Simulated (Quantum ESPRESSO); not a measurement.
# Zone-centre vibrations of SrO

SrO, cubic, space group Fm3̄m (No. 225), with a = 5.061 Å. Zone-centre modes computed with LDA in Quantum ESPRESSO (a plane-wave cutoff of 1252 eV and 8 × 8 × 8 k-points), at the computed lattice constants. Each line is drawn with a width of 10 cm⁻¹, chosen for the plot; the lines are those of transverse modes, and the longitudinal ones of polar modes lie higher.

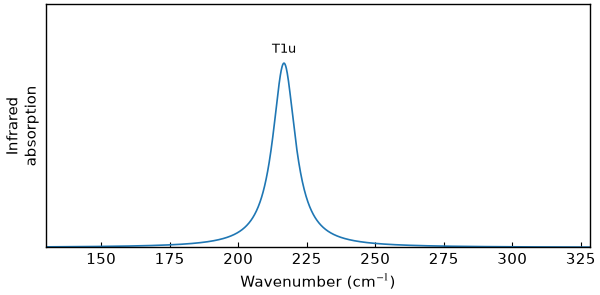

With two atoms in the primitive cell there are 3 optical modes. The two transverse ones lie at 216.7 cm⁻¹; the longitudinal one is lifted by its electric field.

Wall times in the study that this comes from, which may hold more runs than are used here (LDA, SrO, 2 atoms, k-mesh 8×8×8, cutoff 92 Ry), on shared hosts:

| program | run | q-mesh | hardware | wall time |
| --- | --- | --- | --- | --- |
| Quantum ESPRESSO's pw.x | SCF | – | 4 MPI ranks of Arm Neoverse V1 | 8.6 s |
| Quantum ESPRESSO's ph.x | phonons by linear response | 4×4×4 | 4 MPI ranks of Arm Neoverse V1 | 50 min |
| Quantum ESPRESSO's dynmat.x | zone-centre modes, IR and Raman | – | 1 thread of Arm Neoverse V1 | 0.46 s |

Each time is that of one step. Some steps read the files of earlier runs, which need not all be listed here.

[This study's Quantum ESPRESSO runs used version 7.5.]
